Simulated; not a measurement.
# A wrong correction and its price: Zn_Sr in SrCl₂

Zn on a Sr site (Zn_Sr) in SrCl₂ (Fm3̄m), in a supercell of 54 atoms. The energies are PBEsol results of an electronic-structure code. The same total energies are turned into formation energies twice: with the image charges screened by the host's static dielectric constant, and with no image correction.

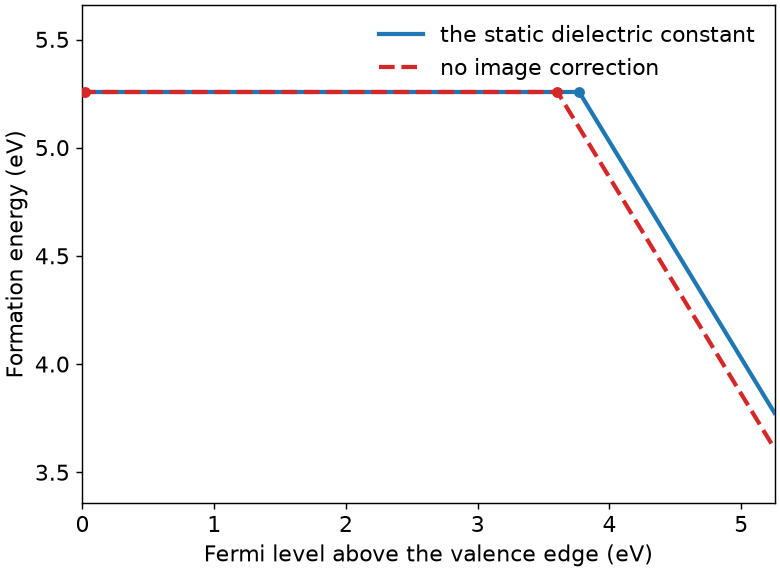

```
charge state  static dielectric constant (eV)  no image correction (eV)  difference (eV)
          +1                             5.40                      5.24            −0.17
           0                             5.26                      5.26             0.00
          −1                             9.03                      8.86            −0.17
```

A very large dielectric constant was given, which removes the image correction; the state +1 shifts down by 0.17 eV, while the neutral one stays. The lowest states through the gap then read +1 → 0 → −1 in place of 0 → −1. Energies are for the Fermi level at the valence edge, with pure elements as references.

Unless a measurement is named, the values are calculated.

Wall times in the study that this comes from, which may hold more runs than are used here, all on 4 threads of Arm Neoverse N1, shared host:

| run | level | formula | atoms | charge | k-mesh | cutoff | runs | wall time |
| --- | --- | --- | --- | --- | --- | --- | --- | --- |
| relaxation of atoms | PBEsol, spin-polarised | Sr17ZnCl36 | 54 | -1 | 1×1×1 | 420 eV | 1 | 16 min |
| relaxation of atoms | PBEsol | Sr17ZnCl36 | 54 | 0 | 1×1×1 | 420 eV | 1 | 4.7 min |
| relaxation of atoms | PBEsol, spin-polarised | Sr17ZnCl36 | 54 | +1 | 1×1×1 | 420 eV | 1 | 27 min |
| relaxation of atoms | PBEsol | SrCl2 | 27 | 0 | 2×1×1 | 420 eV | 1 | 13 s |
| SCF and bands | PBEsol | SrCl2 | 3 | 0 | 7×7×7 | 420 eV | 2 | 2.3 s each |
| SCF and fields at the nuclei, from a saved state | PBEsol, spin-polarised | Sr17ZnCl36 | 54 | -1 | 2×2×2 | 420 eV | 1 | 7.8 min |
| SCF, from a saved state | PBEsol | Sr17ZnCl36 | 54 | 0 | 2×2×2 | 420 eV | 3 | 3.2 to 3.4 min each |
| SCF and fields at the nuclei, from a saved state | PBEsol, spin-polarised | Sr17ZnCl36 | 54 | +1 | 2×2×2 | 420 eV | 1 | 6.2 min |
| SCF | PBEsol | SrCl2 | 27 | 0 | 4×2×2 | 420 eV | 1 | 28 s |
| place-levels (post-processing) | PBEsol | Sr17ZnCl36 | 54 | 0 | – | – | 1 | 0.54 s |
| place-levels (post-processing) (altered settings) | PBEsol | Sr17ZnCl36 | 54 | 0 | – | – | 1 | 0.56 s |

Each time is that of one step. Some steps read the files of earlier runs, which need not all be listed here.
